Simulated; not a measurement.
**Single-point calculation, with input and output: C**

System: C (slab, 18 atoms in the cell).
Method: DFT, PBE, dispersion d3bj, plane waves, PAW, no spin polarisation.

The structure derives from an entry of the Crystallography Open Database.

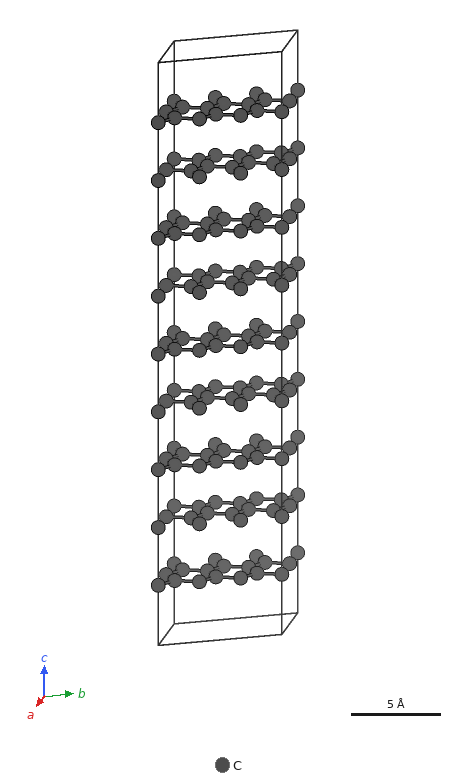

Figure 1. The structure as given in the input (ball-and-stick view of the 2 × 3 repeat of the cell, with the vacuum cut short, seen slightly off an axis). Near neighbours in the crystal (not all of them lie inside the picture): C has 3 C at 1.42 Å.

**Input file**
```yaml
crystal:
  lattice:
    - [2.4649796689, 0.0, 0.0]
    - [-1.2324898345, 2.1347350131, 0.0]
    - [0.0, 0.0, 41.9537328631]
  atoms:
    - { symbol: C, position: [0.0, 0.0, 0.1787683651] }
    - { symbol: C, position: [0.6666666667, 0.3333333333, 0.1787683595] }
    - { symbol: C, position: [0.0, 0.0, 0.2590762746] }
    - { symbol: C, position: [0.3333333333, 0.6666666667, 0.2590762689] }
    - { symbol: C, position: [0.0, 0.0, 0.339384184] }
    - { symbol: C, position: [0.6666666667, 0.3333333333, 0.3393841784] }
    - { symbol: C, position: [0.0, 0.0, 0.4196920934] }
    - { symbol: C, position: [0.3333333333, 0.6666666667, 0.4196920878] }
    - { symbol: C, position: [0.0, 0.0, 0.5000000028] }
    - { symbol: C, position: [0.6666666667, 0.3333333333, 0.4999999972] }
    - { symbol: C, position: [0.0, 0.0, 0.5803079122] }
    - { symbol: C, position: [0.3333333333, 0.6666666667, 0.5803079066] }
    - { symbol: C, position: [0.0, 0.0, 0.6606158216] }
    - { symbol: C, position: [0.6666666667, 0.3333333333, 0.660615816] }
    - { symbol: C, position: [0.0, 0.0, 0.7409237311] }
    - { symbol: C, position: [0.3333333333, 0.6666666667, 0.7409237254] }
    - { symbol: C, position: [0.0, 0.0, 0.8212316405] }
    - { symbol: C, position: [0.6666666667, 0.3333333333, 0.8212316349] }
basis:
  ecutwfc: 420
kpoints:
  mp_grid: { grid: [15, 15, 1] }
hamiltonian:
  xc: pbe
  dispersion: d3bj
scf:
  occupations: { method: gaussian, width: 0.1 }
  convergence: { dr2_threshold: 1.0e-11 }
output:
  forces: true
  eigenvalues: true
  stress: true
efield:
  axis: 3
  dipole_correction: true
  ramp_width: 0.04
```

Launch command:
```bash
dft run input.yaml --threads 1 --pin off --max-ram 2560MiB --backend cpu --events-out ev --progress --plain --runs-dir out
```

**The program's output**
```
Engine: dft, x86_64-unknown-linux-gnu
Pseudopotentials: kind: paw
Pseudopotential: C, paw, valence charge 4, recommended cutoff 420 eV (normal), C.paw
Functional definition: PBE
  parameter kappa = 0.804
  parameter beta = 0.06672455060314922
  exchange = pbe_x(kappa = kappa, mu = beta*pi^2/3)
  correlation = pbe_c(beta = beta)
Crystal: 18 atoms, lattice volume = 220.764 Å³
Basis set: ecut = 420 eV, 4179 PW (Γ), exchange–correlation on 36×36×576 points (8 copies of the dense FFT grid, shifted against one another)
Bands: 54, of which v1, the nominal top of the filled ones, is band 36 counted from 1 (35 counted from 0)
Symmetry: 6 space group operations
k-points: 27 of 225 (time reversal used)
Non-local potential: C, projectors of the file, l = 0: 2, l = 1: 2, l = 2: 1
PAW form: soft (Blöchl's): semilocal exchange-correlation on the pseudo side does not see the compensation charge
PAW one-centre angular grid: C, 110 points (default); XC on 64 Gauss nodes
Initial density: superposition of atomic densities (neutral atoms: chi_scale 0, normalization atom), corrected by the library's trained network
Initial wavefunctions: pseudopotential atomic-orbital guess
Functional: x = pbe(κ = 0.804, μ = 0.2195149727645171), c = pbe(β = 0.06672455060314922)
SCF iter   1: F=—  HF=-4519.397701 eV  |F-HF|=—  |Δ(HF+E_count)|=         —  Δρ=2.42e-3  dr2=1.31e-2  ethr=1.77e-3  p=-0.000 e·Å  D=-8.62e-9 V/Å  ΔV_dip=0.00 eV  dr2_dipole=1.29e-8  V_vac-E_F(+/−)=4.53/4.53 eV  ⟨swp⟩=15.1  Hψ=11112  notcnv=0  defer=70
efield: sawtooth ramp at fractional position 0.9800 (placed from the atoms, in the widest stretch of the axis that holds none; the zero of the levels goes with the place), width 0.0400; the density the first Hamiltonian is built on has a dipole p = -0.000 e·Å; the dipole correction subtracts the counter field D = -8.62e-9 V/Å, which shifts the + side's vacuum level by +0.00 eV against the − side's; the planar-averaged density in the ramp window peaks in size at 8.1e-5 e/Å³
preconditioner: auto → LDOS  [metal: Δε(μ)=0.008 eV  Ē_g=15.518 eV  σ=0.100 eV  W_gap=0.05  n_scr=30 (ndim 8)  ℏωp=21.2 eV  f_vac=0.279  D(μ)=0.99/eV (n_scr^D=12)  β→1.0]
SCF iter   2: F=—  HF=-4519.400525 eV  |F-HF|=—  |Δ(HF+E_count)|=   2.82e-3  Δρ=8.83e-4  dr2=3.60e-3  ethr=1.81e-5  p=-0.000 e·Å  D=-4.52e-5 V/Å  ΔV_dip=0.00 eV  dr2_dipole=3.07e-8  V_vac-E_F(+/−)=4.19/4.19 eV  ⟨swp⟩=2.6  Hψ=2789  notcnv=0  defer=163
SCF iter   3: F=—  HF=-4519.399546 eV  |F-HF|=—  |Δ(HF+E_count)|=   9.79e-4  Δρ=2.91e-4  dr2=4.77e-4  ethr=5.00e-6  p=0.000 e·Å  D=3.26e-6 V/Å  ΔV_dip=-0.00 eV  dr2_dipole=5.79e-8  V_vac-E_F(+/−)=4.31/4.31 eV  ⟨swp⟩=2.1  Hψ=2128  notcnv=0  defer=163
SCF iter   4: F=—  HF=-4519.399462 eV  |F-HF|=—  |Δ(HF+E_count)|=   8.45e-5  Δρ=5.72e-5  dr2=7.47e-6  ethr=6.63e-7  p=-0.000 e·Å  D=-7.18e-7 V/Å  ΔV_dip=0.00 eV  dr2_dipole=5.51e-9  V_vac-E_F(+/−)=4.28/4.28 eV  ⟨swp⟩=2.0  Hψ=1838  notcnv=0  defer=163
SCF iter   5: F=—  HF=-4519.399470 eV  |F-HF|=—  |Δ(HF+E_count)|=   8.59e-6  Δρ=2.78e-5  dr2=1.62e-6  ethr=1.04e-8  p=-0.000 e·Å  D=-6.72e-7 V/Å  ΔV_dip=0.00 eV  dr2_dipole=3.75e-10  V_vac-E_F(+/−)=4.28/4.28 eV  ⟨swp⟩=2.0  Hψ=2218  notcnv=0  defer=163
SCF iter   6: F=—  HF=-4519.399523 eV  |F-HF|=—  |Δ(HF+E_count)|=   5.27e-5  Δρ=3.72e-6  dr2=2.50e-8  ethr=2.24e-9  p=0.000 e·Å  D=2.53e-7 V/Å  ΔV_dip=-0.00 eV  dr2_dipole=1.60e-10  V_vac-E_F(+/−)=4.28/4.28 eV  ⟨swp⟩=2.0  Hψ=2285  notcnv=0  defer=162
SCF iter   7: F=—  HF=-4519.399523 eV  |F-HF|=—  |Δ(HF+E_count)|=   2.03e-7  Δρ=1.56e-6  dr2=4.04e-9  ethr=3.47e-11  p=0.000 e·Å  D=5.57e-8 V/Å  ΔV_dip=-0.00 eV  dr2_dipole=4.51e-11  V_vac-E_F(+/−)=4.28/4.28 eV  ⟨swp⟩=2.2  Hψ=2200  notcnv=0  defer=162
SCF iter   8: F=—  HF=-4519.399523 eV  |F-HF|=—  |Δ(HF+E_count)|=   8.25e-8  Δρ=5.15e-7  dr2=3.40e-10  ethr=5.60e-12  p=0.000 e·Å  D=1.75e-8 V/Å  ΔV_dip=-0.00 eV  dr2_dipole=5.33e-12  V_vac-E_F(+/−)=4.28/4.28 eV  ⟨swp⟩=2.0  Hψ=2179  notcnv=0  defer=162
SCF iter   9: F=—  HF=-4519.399523 eV  |F-HF|=—  |Δ(HF+E_count)|=   6.39e-9  Δρ=8.88e-8  dr2=2.39e-11  ethr=1.00e-12  p=0.000 e·Å  D=8.39e-9 V/Å  ΔV_dip=-0.00 eV  dr2_dipole=3.96e-14  V_vac-E_F(+/−)=4.28/4.28 eV  ⟨swp⟩=2.2  Hψ=2131  notcnv=0  defer=162
SCF iter  10: F=-4519.399523 eV  HF=-4519.399523 eV  |F-HF|=1.06e-10  |Δ(HF+E_count)|=  1.91e-11  Δρ=4.03e-8  dr2=2.68e-12  ethr=1.00e-12  p=-0.000 e·Å  D=-8.48e-10 V/Å  ΔV_dip=0.00 eV  dr2_dipole=7.89e-16  V_vac-E_F(+/−)=4.28/4.28 eV  ⟨swp⟩=42.0  Hψ=13931  notcnv=0
the search or the solves at the SCF's close seem to have found levels that the self-consistency loop had missed (the run counts 1). By its estimate they hold under 1e-12 electrons; where the run keeps them, the occupations were computed again with them
SCF 1 converged in 10 iterations: F = -4519.399523 eV  dr2 = 2.68e-12
  greatest PAW one-centre occupation: 0.673 electrons in one spin orbital (limit 2), on the C atom at site 10 (counted from 0), in its partial waves of l = 0
```

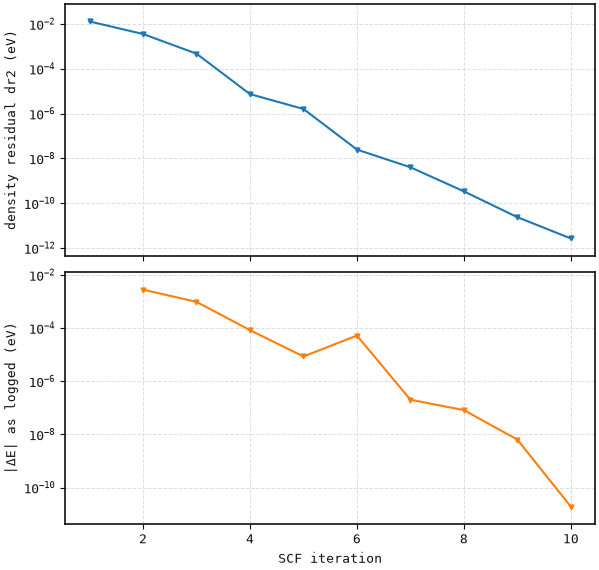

Figure 2. Convergence of the self-consistent field: density residual dr2 and size of the energy change against the SCF iteration. The residual falls at every step.

```
SCF converged after 10 iterations
Free energy (F): -4519.399523 eV
Harris-Foulkes:  -4519.399523 eV  (|F-HF|=1.06e-10)
Internal energy: -4519.394539 eV  (E = F + TS)
E sigma→0 (E₀):  -4519.397031 eV
Entropy (-TS):   -0.004984 eV (-0.277 meV/atom)
Fermi energy:    3.825601 eV
Dipole field:    D = 0.000000 V/Å  (p = 0.000000 e·Å, saw-weighted, corrected)
Work function:   Φ+ = 4.2806 eV   Φ− = 4.2805 eV
Levels:          The Fermi level and band energies are counted from a zero that moves with the ramp; work functions are not
--- Per-component energies (eV) ---
  E_band       = -381.581975
  E_kinetic    = 1636.825791
  E_local      = -51987.341099  (includes V_loc(G=0)·N_el)
  E_nonlocal   = 491.487717
  E_hartree    = 25335.008989
  E_xc         = -864.244416
  E_vxc        = -1070.086301  (∫ρ·V_xc dr)
  E_paw        = -1788.211081  (= ΣΔE_a)
  E_vpaw       = -122.486268  (= ΣTr[D̂ρ^β])
  E_aug_tail   = 0.000134  (compensation charges beyond the density's cutoff)
  E_efield     = 0.000000  (sawtooth field / dipole correction)
  E_vefield    = 0.000000  (∫n·V_field dr)
  E_ewald      = 22659.732119
  E_disp       = -2.652694  (pairwise vdW)
  E_smearing   = -0.004984  (= −TS)
  E_closure    = -0.000000  (closes the sum)
  Σ components = -4519.399523   (vs F -4519.399523, Δ=0.00e0)
--- Forces (eV/Å), atoms counted from 1 ---
  atom   1  C     -0.00000000     0.00000000     0.00690602
  atom   2  C      0.00000000    -0.00000000    -0.01106852
  atom   3  C      0.00000000    -0.00000000    -0.00044003
  atom   4  C     -0.00000000     0.00000000     0.00326367
  atom   5  C      0.00000000     0.00000000     0.00216595
  atom   6  C     -0.00000000    -0.00000000     0.00007615
  atom   7  C     -0.00000000    -0.00000000    -0.00070459
  atom   8  C     -0.00000000     0.00000000     0.00019028
  atom   9  C     -0.00000000     0.00000000    -0.00000393
  atom  10  C     -0.00000000    -0.00000000     0.00000394
  atom  11  C      0.00000000    -0.00000000     0.00069670
  atom  12  C      0.00000000     0.00000000    -0.00018244
  atom  13  C      0.00000000     0.00000000    -0.00217380
  atom  14  C     -0.00000000    -0.00000000    -0.00006827
  atom  15  C      0.00000000    -0.00000000     0.00043203
  atom  16  C      0.00000000     0.00000000    -0.00325567
  atom  17  C     -0.00000000     0.00000000    -0.00691394
  atom  18  C      0.00000000    -0.00000000     0.01107637
  max |Σ_I F_I| component: 6.69e-8 eV/Å
--- Stress (GPa, compression-positive) ---
        0.035953      -0.000000      -0.000000
       -0.000000       0.035953       0.000000
       -0.000000       0.000000       0.011301
  P = ⅓ Tr σ = 0.0277 GPa (0.277 kbar)
--- Band table (eV; the first three rows and the last of 27) ---
  k-point 0: bands = ["-15.8131", "-15.7957", "-15.7661", "-15.7269", "-15.6824", "-15.6371", "-15.5951", "-15.5604", "-15.5366", "-4.6306", "-4.5153", "-4.3289", "-4.0840", "-3.7996", "-3.4992", "-3.2116", "-2.9687", "-2.8035", "0.8000", "0.8000", "0.8001", "0.8001", "0.8100", "0.8100", "0.8114", "0.8114", "0.8137", "0.8137", "0.8166", "0.8166", "0.8201", "0.8201", "0.8233", "0.8233", "0.8258", "0.8258", "7.3775", "7.4305", "8.2232", "8.5922", "8.6747", "9.4465", "9.6561", "10.5569", "10.8957", "12.0199", "12.1695", "12.1701", "12.1701", "12.1707", "12.1707", "12.1766", "12.1766", "12.1826"]
  k-point 1: bands = ["-15.7072", "-15.6899", "-15.6605", "-15.6216", "-15.5774", "-15.5324", "-15.4907", "-15.4562", "-15.4325", "-4.5018", "-4.3869", "-4.2012", "-3.9573", "-3.6740", "-3.3749", "-3.0884", "-2.8467", "-2.6824", "0.3728", "0.3729", "0.3804", "0.3834", "0.3877", "0.3926", "0.3974", "0.4018", "0.4053", "0.5762", "0.5762", "0.5845", "0.5869", "0.5905", "0.5947", "0.5991", "0.6031", "0.6063", "7.5193", "7.5717", "8.3528", "8.7329", "8.8025", "9.5723", "9.7897", "10.6815", "11.0158", "12.1053", "12.1570", "12.2110", "12.2113", "12.2329", "12.2573", "12.2642", "12.2734", "12.2775"]
  k-point 2: bands = ["-15.3902", "-15.3733", "-15.3444", "-15.3063", "-15.2630", "-15.2188", "-15.1779", "-15.1441", "-15.1209", "-4.1172", "-4.0036", "-3.8201", "-3.5791", "-3.2993", "-3.0040", "-2.7215", "-2.4835", "-2.3222", "-0.7631", "-0.7626", "-0.7566", "-0.7500", "-0.7424", "-0.7343", "-0.7263", "-0.7191", "-0.7140", "0.0092", "0.0092", "0.0159", "0.0201", "0.0254", "0.0313", "0.0372", "0.0425", "0.0466", "7.9446", "7.9950", "8.7419", "9.1555", "9.1861", "9.9495", "10.1888", "11.0529", "11.3679", "12.1715", "12.1726", "12.1955", "12.2034", "12.2803", "12.2936", "12.3012", "12.3152", "12.3257"]
  k-point 26: bands = ["-8.8388", "-8.8286", "-8.8101", "-8.7853", "-8.7617", "-8.7617", "-8.7571", "-8.7507", "-8.7506", "-8.7478", "-8.7474", "-8.7473", "-8.7463", "-8.7463", "-8.7286", "-8.7020", "-8.6798", "-8.6643", "-6.7302", "-6.7302", "-6.7195", "-6.7192", "-6.7170", "-6.7159", "-6.7155", "-6.7137", "-6.7136", "3.2374", "3.3204", "3.4535", "3.6265", "3.8114", "3.8122", "3.8177", "3.8194", "3.8248", "3.8280", "3.8288", "3.8361", "3.8375", "3.8401", "4.0303", "4.2228", "4.3815", "4.4878", "14.0500", "14.0658", "14.1828", "14.2416", "14.3915", "14.5092", "14.6413", "14.8026", "14.8620"]
```

**Results in brief**

```json
{"quantity": "outcome", "value": "converged"}
{"quantity": "electrons treated", "value": "72"}
{"quantity": "free energy", "value": "−4519.3995 eV"}
{"quantity": "Fermi energy", "value": "3.826 eV"}
{"quantity": "gap on the k-point mesh", "value": "none (metallic)"}
{"quantity": "largest force (length of the vector)", "value": "0.011 eV/Å"}
{"quantity": "hardware", "value": "1 thread of Intel Xeon @ 2.50GHz (Skylake/Cascade Lake), 32 GiB of memory available, shared host"}
{"quantity": "wall time", "value": "50 s"}
{"quantity": "peak memory", "value": "0.6 GiB"}
```

**Notes**

Settings chosen away from the usual ones: scf.convergence.dr2_threshold set to 1e-11.
